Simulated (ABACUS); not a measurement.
# ZrB (Fm-3m) in ABACUS: a series of runs

Runs on ZrB. Level: PBE. Tasks: equation of state.

Everything below comes from runs of ABACUS 3.10.1. Logs are shortened: lines on timing, memory, paths and dates and some standing lists are left out, and cuts for length are marked.

## (1) The structure

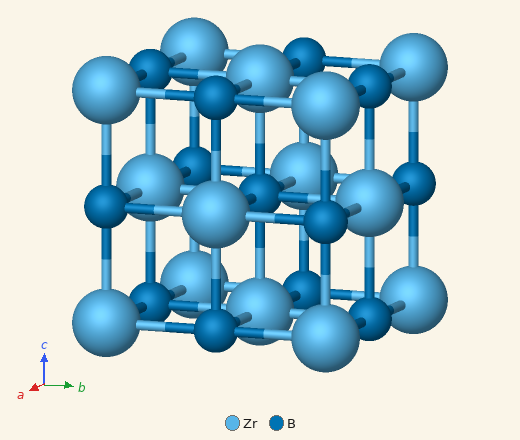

The structure, seen slightly off an axis (zirconium blue, boron blue).

## (2) Equation of state, PBE, 11.81 Å³/atom (volume scaled by 0.94)

Contents of INPUT:

```
INPUT_PARAMETERS
suffix              ZrB
calculation         scf
basis_type          lcao
pseudo_dir          ./
orbital_dir         ./
symmetry            1
dft_functional      pbe
ecutwfc             100
pseudo_rcut         10
nspin               1
nbands              12
ks_solver           genelpa
smearing_method     fd
smearing_sigma      0.00367493
scf_thr             1e-07
scf_nmax            100
mixing_type         broyden
mixing_beta         0.7
cal_force           1
cal_stress          1
out_mul             1
```

Contents of STRU:

```
ATOMIC_SPECIES
Zr 91.2240 Zr.upf
B 10.8100 B.upf

NUMERICAL_ORBITAL
Zr_confined-atom_8au_4s3p3d1f.orb
B_confined-atom_7au_3s3p2d1f.orb

LATTICE_CONSTANT
1.8897261246

LATTICE_VECTORS
0.0000000000 2.2775377028 2.2775377028
2.2775377028 0.0000000000 2.2775377028
2.2775377028 2.2775377028 0.0000000000

ATOMIC_POSITIONS
Direct

Zr
0.0
1
0.0000000000 0.0000000000 0.0000000000 1 1 1

B
0.0
1
0.5000000000 0.5000000000 0.5000000000 1 1 1
```

Contents of KPT:

```
K_POINTS
0
Gamma
10 10 10 0 0 0
```

Potentials or basis: PseudoDojo NC SR 0.4.1 PBE standard, TZDP LCAO (the cutoffs set its grid).

On the command line:

```sh
OMP_NUM_THREADS=1 mpirun -np 4 abacus > log
```

running log:

```text
ABACUS v3.10.1

               Atomic-orbital Based Ab-initio Computation at UStc

 ------------------------------------------------------------------------------------

 READING GENERAL INFORMATION
                           global_out_dir = OUT.ZrB/
                           global_in_card = INPUT
                               pseudo_dir = ./
[... 8 lines left out ...]

 READING ATOM TYPE 1
                               atom label = Zr
                      L=0, number of zeta = 4
                      L=1, number of zeta = 3
                      L=2, number of zeta = 3
                      L=3, number of zeta = 1
             number of atom for this type = 1

 READING ATOM TYPE 2
                               atom label = B
                      L=0, number of zeta = 3
                      L=1, number of zeta = 3
                      L=2, number of zeta = 2
                      L=3, number of zeta = 1
             number of atom for this type = 1

                        TOTAL ATOM NUMBER = 2
DIRECT COORDINATES
    atom                   x                   y                   z     mag                  vx                  vy                  vz
taud_Zr1            0.0000000000        0.0000000000        0.0000000000  0.0000        0.0000000000        0.0000000000        0.0000000000
taud_B1            0.5000000000        0.5000000000        0.5000000000  0.0000        0.0000000000        0.0000000000        0.0000000000

                          Volume (Bohr^3) = 159.45
                             Volume (A^3) = 23.628

 Lattice vectors: (Cartesian coordinate: in unit of a_0)
                   +0            +2.27754            +2.27754
             +2.27754                  +0            +2.27754
             +2.27754            +2.27754                  +0
 Reciprocal vectors: (Cartesian coordinate: in unit of 2 pi/a_0)
            -0.219535           +0.219535           +0.219535
            +0.219535           -0.219535           +0.219535
            +0.219535           +0.219535           -0.219535
 The esolver type has been set to : ksdft_lcao

                PAO radial cut off (Bohr) = 10

 Read in pseudopotential file is Zr.upf
                     pseudopotential type = NC
          exchange-correlation functional = PBE
                 nonlocal core correction = 1
                        valence electrons = 12
                                     lmax = 2
                           number of zeta = 4
                     number of projectors = 6
                           L of projector = 0
[... 5 lines left out ...]
                PAO radial cut off (Bohr) = 10

 Read in pseudopotential file is B.upf
                     pseudopotential type = NC
          exchange-correlation functional = PBE
                 nonlocal core correction = 1
                        valence electrons = 3
                                     lmax = 1
                           number of zeta = 2
                     number of projectors = 4
                           L of projector = 0
                           L of projector = 0
                           L of projector = 1
                           L of projector = 1
     initial pseudo atomic orbital number = 14

 SETUP THE ELECTRONS NUMBER
            electron number of element Zr = 12
      total electron number of element Zr = 12
             electron number of element B = 3
       total electron number of element B = 3
            AUTOSET number of electrons:  = 15
                           occupied bands = 8
                                   NLOCAL = 64
                                   NBANDS = 12
                                   NBANDS = 12
                                   NLOCAL = 64

%%%%%%%%%%%%%%%%%%%%%%%%%%%%%%%%%%%%%%%%%%%%%%%%%%%%%%%%%%%%%%%%%%%%%%%%%%%%%%%%%%%%%%%%%%%%%%%%%%%%%%%%%%
 Warning: the number of valence electrons in pseudopotential > 4 for Zr: [Kr] 4d2 5s2
 Pseudopotentials with additional electrons can yield (more) accurate outcomes, but may be less efficient.
 If you're confident that your chosen pseudopotential is appropriate, you can safely ignore this warning.
%%%%%%%%%%%%%%%%%%%%%%%%%%%%%%%%%%%%%%%%%%%%%%%%%%%%%%%%%%%%%%%%%%%%%%%%%%%%%%%%%%%%%%%%%%%%%%%%%%%%%%%%%%

 SETUP THE PLANE WAVE BASIS
 energy cutoff for charge/potential (unit:Ry) = 400
            fft grid for charge/potential = [ 40, 40, 40 ]
                        fft grid division = [ 5, 5, 5 ]
        big fft grid for charge/potential = [ 8, 8, 8 ]
                                     nbxx = 128
                                     nrxx = 16000

 SETUP PLANE WAVES FOR CHARGE/POTENTIAL
[... 67 lines left out ...]
                               nkstot_ibz = 47
K-POINTS REDUCTION ACCORDING TO SYMMETRY
     IBZ    DIRECT_X    DIRECT_Y    DIRECT_Z  WEIGHT  ibz2bz
       1  0.00000000  0.00000000  0.00000000  0.0010       0
       2  0.10000000  0.10000000  0.10000000  0.0080       1
       3  0.20000000  0.20000000  0.20000000  0.0080       2
       4  0.30000000  0.30000000  0.30000000  0.0080       3
       5  0.40000000  0.40000000  0.40000000  0.0080       4
       6  0.50000000  0.50000000  0.50000000  0.0040       5
[... 22 lines left out ...]
      29  0.50000000  0.50000000  0.10000000  0.0240      45
      30 -0.20000000  0.40000000  0.40000000  0.0120      46
[... 17 further k points ...]

                               nkstot now = 47
[... K-POINTS DIRECT COORDINATES: 47 rows ...]

           k-point number in this process = 47
       minimum distributed K point number = 47
[... stars of the k points ...]

[... K-POINTS CARTESIAN COORDINATES: 47 rows ...]

[... K-POINTS DIRECT COORDINATES: 47 rows ...]

 SETUP PLANE WAVES FOR WAVE FUNCTIONS
     energy cutoff for wavefunc (unit:Ry) = 100
              fft grid for wave functions = [ 40, 40, 40 ]
                    number of plane waves = 3695
                         number of sticks = 313

 PARALLEL PW FOR WAVE FUNCTIONS
     PROC   COLUMNS(POT)             PW
        1             78            923
        2             78            923
        3             78            924
        4             79            925
 --------------- sum -------------------
        4            313           3695

 SET NONLOCAL PSEUDOPOTENTIAL PROJECTORS
 SET NONLOCAL PSEUDOPOTENTIAL PROJECTORS
 max number of nonlocal projetors among all species is 6

 -------------------------------------------
 SELF-CONSISTENT
 -------------------------------------------

 SETUP SEARCHING RADIUS FOR PROGRAM TO SEARCH ADJACENT ATOMS
                  longest orb rcut (Bohr) = 8
   longest nonlocal projector rcut (Bohr) = 1.58
                     search radius (Bohr) = 19.2
              searching radius is (Bohr)) = 19.2
         searching radius unit is (Bohr)) = 1.89
                         PeriodicBoundary = 1
                        Radius(unit:lat0) = 10.1
                                   glayer = [ 5, 5, 5 ]
                             glayer_minus = [ 4, 4, 4 ]

Find the coordinate range of the input atom(unit:lat0).
                                  min_tau = [ -18.2, -18.2, -18.2 ]
                                  max_tau = [ 20.5, 20.5, 20.5 ]
                                BoxNumber = [ 9, 9, 9 ]

 SETUP EXTENDED REAL SPACE GRID FOR GRID INTEGRATION
                          real space grid = [ 40, 40, 40 ]
                 big cell numbers in grid = [ 8, 8, 8 ]
             meshcell numbers in big cell = [ 5, 5, 5 ]
                        extended fft grid = [ 13, 13, 13 ]
                dimension of extened grid = [ 35, 35, 35 ]
                            UnitCellTotal = 125
              Atom number in sub-FFT-grid = 2
    Local orbitals number in sub-FFT-grid = 64
                                ParaV.nnr = 93552
                                 init_chg = atomic

 LCAO ALGORITHM --------------- ION=   1  ELEC=   1--------------------------------

 Density error is 0.100186612628
----------------------------------------------------------
     Energy           Rydberg                 eV
----------------------------------------------------------
 E_KohnSham     -107.0546858014      -1456.5537244994
 E_Harris       -108.4440150202      -1475.4565182727
 E_Fermi        1.1362010370         15.4588081772
----------------------------------------------------------
[... 69 lines left out ...]
 Density error is 8.57001651227e-08
----------------------------------------------------------
     Energy           Rydberg                 eV
----------------------------------------------------------
 E_KohnSham     -107.1177742080      -1457.4120863067
 E_KS(sigma->0) -107.1174969088      -1457.4083134576
 E_Harris       -107.1177742113      -1457.4120863508
 E_band         -1.7190592325        -23.3890007615
 E_one_elec     -5.6020499888        -76.2198003284
 E_Hartree      11.8939830776        161.8259417709
 E_xc           -22.8005665031       -310.2176220701
 E_Ewald        -90.6085861954       -1232.7930599809
 E_entropy(-TS) -0.0005545984        -0.0075456982
 E_descf        0.0000000000         0.0000000000
 E_exx          0.0000000000         0.0000000000
 E_Fermi        1.1526706916         15.6828893232
----------------------------------------------------------

 charge density convergence is achieved
 final etot is -1457.4120863 eV
 EFERMI = 15.682889323 eV

 STATE ENERGY(eV) AND OCCUPATIONS    NSPIN == 1
 1/47 kpoint (Cartesian) = 0.0000 0.0000 0.0000 (685 pws)
       1       -30.8478     0.00200000
       2       -8.53730     0.00200000
       3       -8.53730     0.00200000
       4       -8.53730     0.00200000
       5        7.28144     0.00200000
       6        17.6729    1.03809e-20
       7        17.6729    1.03809e-20
       8        17.6729    1.03809e-20
       9        19.6174    1.33790e-37
      10        19.6174    1.33790e-37
      11        19.6649    5.16989e-38
      12        19.6649    5.16989e-38
[... 57 lines left out ...]
 6/47 kpoint (Cartesian) = 0.10977 0.10977 0.10977 (677 pws)
       1       -30.6898     0.00800000
       2       -9.71250     0.00800000
       3       -8.64948     0.00800000
       4       -8.64948     0.00800000
       5        11.3328     0.00800000
       6        12.3806     0.00800000
       7        14.1455     0.00800000
       8        14.1455     0.00800000
       9        21.8507    2.13905e-56
      10        21.8507    2.13905e-56
      11        23.6145    1.02267e-71
      12        24.3179    7.95163e-78

[... levels at 41 further k points ...]

 correction force for each atom along direction 1 is -5.81874e-15
 correction force for each atom along direction 2 is 2.26523e-14
 correction force for each atom along direction 3 is 3.18200e-14
------------------------------------------------------------------------------------------
 TOTAL-FORCE (eV/Angstrom)
------------------------------------------------------------------------------------------
                       Zr1         0.0000000000         0.0000000000         0.0000000000
                        B1         0.0000000000         0.0000000000         0.0000000000
------------------------------------------------------------------------------------------

----------------------------------------------------------------
 TOTAL-STRESS (KBAR)
----------------------------------------------------------------
       542.1908828002        -0.0000000000         0.0000000000
        -0.0000000000       542.1908828002         0.0000000000
         0.0000000000        -0.0000000000       542.1908828002
----------------------------------------------------------------
 TOTAL-PRESSURE: 542.190883 KBAR

 --------------------------------------------
 !FINAL_ETOT_IS -1457.4120863066518723 eV
 --------------------------------------------
```

Wall time 17 s (4 MPI ranks of AMD EPYC 7B13 (Zen 3), shared host); peak memory 0.6 GiB.

What came out:

| Quantity | Value |
| --- | --- |
| Free energy | -1457.4121 eV |
| Pressure | 54.2 GPa |
| Band gap on the k mesh | none (metal or under the smearing width) |
| Mulliken charges | Zr +0.95; B -0.95 e |

Caveat: the atomic orbitals were generated for these runs and aren't a published set; Mulliken charges move with the basis; the basis of atomic orbitals isn't converged, which shifts pressures, moduli and gaps.

## (3) Equation of state, PBE, 12.07 Å³/atom (volume scaled by 0.96)

INPUT is that of step 2.

Edit STRU of step 2 so:

```diff
@@ -12,5 +12,5 @@
 LATTICE_VECTORS
-0.0000000000 2.2775377028 2.2775377028
-2.2775377028 0.0000000000 2.2775377028
-2.2775377028 2.2775377028 0.0000000000
+0.0000000000 2.2935772291 2.2935772291
+2.2935772291 0.0000000000 2.2935772291
+2.2935772291 2.2935772291 0.0000000000
```

KPT is that of step 2.

Potentials or basis: PseudoDojo NC SR 0.4.1 PBE standard, TZDP LCAO (the cutoffs set its grid).

On the command line:

```sh
OMP_NUM_THREADS=1 mpirun -np 4 abacus > log
```

Run time: 21 s. Hardware: 4 MPI ranks of AMD EPYC 7B13 (Zen 3), shared host; peak memory 0.56 GiB.

Results (log left out):

| Property | Result |
| --- | --- |
| Free energy | -1457.5711 eV |
| Pressure | 47.2 GPa |
| Band gap on the k mesh | none (metal or under the smearing width) |
| Mulliken charges | Zr +0.97; B -0.97 e |

Caveat: the atomic orbitals were generated for these runs and aren't a published set; Mulliken charges move with the basis; the basis of atomic orbitals isn't converged, which shifts pressures, moduli and gaps.

## (4) Equation of state, PBE, 12.32 Å³/atom (volume scaled by 0.98)

INPUT is that of step 3.

Edit STRU of step 3 so:

```diff
@@ -12,5 +12,5 @@
 LATTICE_VECTORS
-0.0000000000 2.2935772291 2.2935772291
-2.2935772291 0.0000000000 2.2935772291
-2.2935772291 2.2935772291 0.0000000000
+0.0000000000 2.3093955030 2.3093955030
+2.3093955030 0.0000000000 2.3093955030
+2.3093955030 2.3093955030 0.0000000000
```

KPT is that of step 3.

On the command line:

```sh
OMP_NUM_THREADS=1 mpirun -np 4 abacus > log
```

Run time: 20 s. Hardware: 4 MPI ranks of AMD EPYC 7B13 (Zen 3), shared host; peak memory 0.6 GiB.

The run converged. Its results:

| Item | Value |
| --- | --- |
| Free energy | -1457.7090 eV |
| Pressure | 40.8 GPa |
| Band gap on the k mesh | none (metal or under the smearing width) |
| Mulliken charges | Zr +0.98; B -0.98 e |

Caveat: the atomic orbitals were generated for these runs and aren't a published set; Mulliken charges move with the basis; the basis of atomic orbitals isn't converged, which shifts pressures, moduli and gaps.

## (5) Equation of state, PBE, 12.57 Å³/atom

INPUT is that of step 4.

Edit STRU of step 4 so:

```diff
@@ -12,5 +12,5 @@
 LATTICE_VECTORS
-0.0000000000 2.3093955030 2.3093955030
-2.3093955030 0.0000000000 2.3093955030
-2.3093955030 2.3093955030 0.0000000000
+0.0000000000 2.3250000000 2.3250000000
+2.3250000000 0.0000000000 2.3250000000
+2.3250000000 2.3250000000 0.0000000000
```

KPT is that of step 4.

On the command line:

```sh
OMP_NUM_THREADS=1 mpirun -np 4 abacus > log
```

Wall time 19 s (4 MPI ranks of AMD EPYC 7B13 (Zen 3), shared host); peak memory 0.6 GiB.

The run converged. Its results:

```
Free energy            : -1457.8275 eV
Pressure               : 34.8 GPa
Band gap on the k mesh : none (metal or under the smearing width)
Mulliken charges       : Zr +0.98; B -0.98 e
```

Caveat: the atomic orbitals were generated for these runs and aren't a published set; Mulliken charges move with the basis; the basis of atomic orbitals isn't converged, which shifts pressures, moduli and gaps.

## (6) Equation of state, PBE, 12.82 Å³/atom (volume scaled by 1.02)

INPUT is that of step 5.

Edit STRU of step 5 so:

```diff
@@ -12,5 +12,5 @@
 LATTICE_VECTORS
-0.0000000000 2.3250000000 2.3250000000
-2.3250000000 0.0000000000 2.3250000000
-2.3250000000 2.3250000000 0.0000000000
+0.0000000000 2.3403977997 2.3403977997
+2.3403977997 0.0000000000 2.3403977997
+2.3403977997 2.3403977997 0.0000000000
```

KPT is that of step 5.

Potentials or basis: PseudoDojo NC SR 0.4.1 PBE standard, TZDP LCAO (the cutoffs set its grid).

On the command line:

```sh
OMP_NUM_THREADS=1 mpirun -np 4 abacus > log
```

It took 20 s on 4 MPI ranks of AMD EPYC 7B13 (Zen 3), shared host; peak memory 0.6 GiB.

Results (log left out):

| Quantity | Value |
| --- | --- |
| Free energy | -1457.9281 eV |
| Pressure | 29.4 GPa |
| Band gap on the k mesh | none (metal or under the smearing width) |
| Mulliken charges | Zr +0.98; B -0.98 e |

Caveat: the atomic orbitals were generated for these runs and aren't a published set; Mulliken charges move with the basis; the basis of atomic orbitals isn't converged, which shifts pressures, moduli and gaps.

## (7) Equation of state, PBE, 13.07 Å³/atom (volume scaled by 1.04)

INPUT is that of step 6.

Edit STRU of step 6 so:

```diff
@@ -12,5 +12,5 @@
 LATTICE_VECTORS
-0.0000000000 2.3403977997 2.3403977997
-2.3403977997 0.0000000000 2.3403977997
-2.3403977997 2.3403977997 0.0000000000
+0.0000000000 2.3555956139 2.3555956139
+2.3555956139 0.0000000000 2.3555956139
+2.3555956139 2.3555956139 0.0000000000
```

KPT is that of step 6.

On the command line:

```sh
OMP_NUM_THREADS=1 mpirun -np 4 abacus > log
```

Run time: 25 s. Hardware: 4 MPI ranks of AMD EPYC 7B13 (Zen 3), shared host; peak memory 0.56 GiB.

It converged, with:

- Free energy: -1458.0123 eV
- Pressure: 24.4 GPa
- Band gap on the k mesh: none (metal or under the smearing width)
- Mulliken charges: Zr +0.96; B -0.96 e

Caveat: the atomic orbitals were generated for these runs and aren't a published set; Mulliken charges move with the basis; the basis of atomic orbitals isn't converged, which shifts pressures, moduli and gaps.

## (8) Equation of state, PBE, 13.32 Å³/atom (volume scaled by 1.06)

INPUT is that of step 7.

Edit STRU of step 7 so:

```diff
@@ -12,5 +12,5 @@
 LATTICE_VECTORS
-0.0000000000 2.3555956139 2.3555956139
-2.3555956139 0.0000000000 2.3555956139
-2.3555956139 2.3555956139 0.0000000000
+0.0000000000 2.3705998121 2.3705998121
+2.3705998121 0.0000000000 2.3705998121
+2.3705998121 2.3705998121 0.0000000000
```

KPT is that of step 7.

On the command line:

```sh
OMP_NUM_THREADS=1 mpirun -np 4 abacus > log
```

Run time: 23 s. Hardware: 4 MPI ranks of AMD EPYC 7B13 (Zen 3), shared host; peak memory 0.56 GiB.

The run converged. Its results:

```
Free energy            : -1458.0815 eV
Pressure               : 19.8 GPa
Band gap on the k mesh : none (metal or under the smearing width)
Mulliken charges       : Zr +0.95; B -0.95 e
```

Caveat: the atomic orbitals were generated for these runs and aren't a published set; Mulliken charges move with the basis; the basis of atomic orbitals isn't converged, which shifts pressures, moduli and gaps.

## (9) Equation of state, PBE

Potentials or basis: PseudoDojo NC SR 0.4.1 PBE standard, TZDP LCAO (the cutoffs set its grid).

This step only gathers the single runs of the series.

Results:

```
Equilibrium volume : outside the volumes run
```

Energy against volume, from the lowest point:
```csv
volume (Å³/atom),energy (meV/atom)
11.814,334.69
12.065,255.19
12.317,186.22
12.568,126.99
12.819,76.70
13.071,34.61
13.322,0.00
```

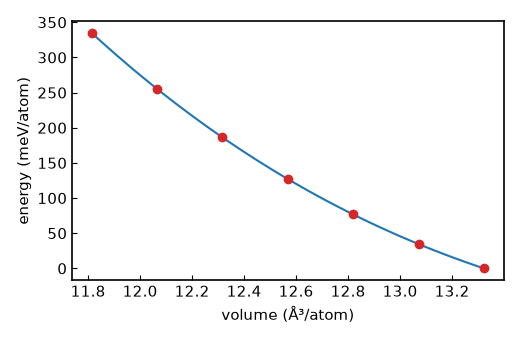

The points and the Birch-Murnaghan fit.

Caveat: the atomic orbitals were generated for these runs and aren't a published set; the basis of atomic orbitals isn't converged, which shifts pressures, moduli and gaps.
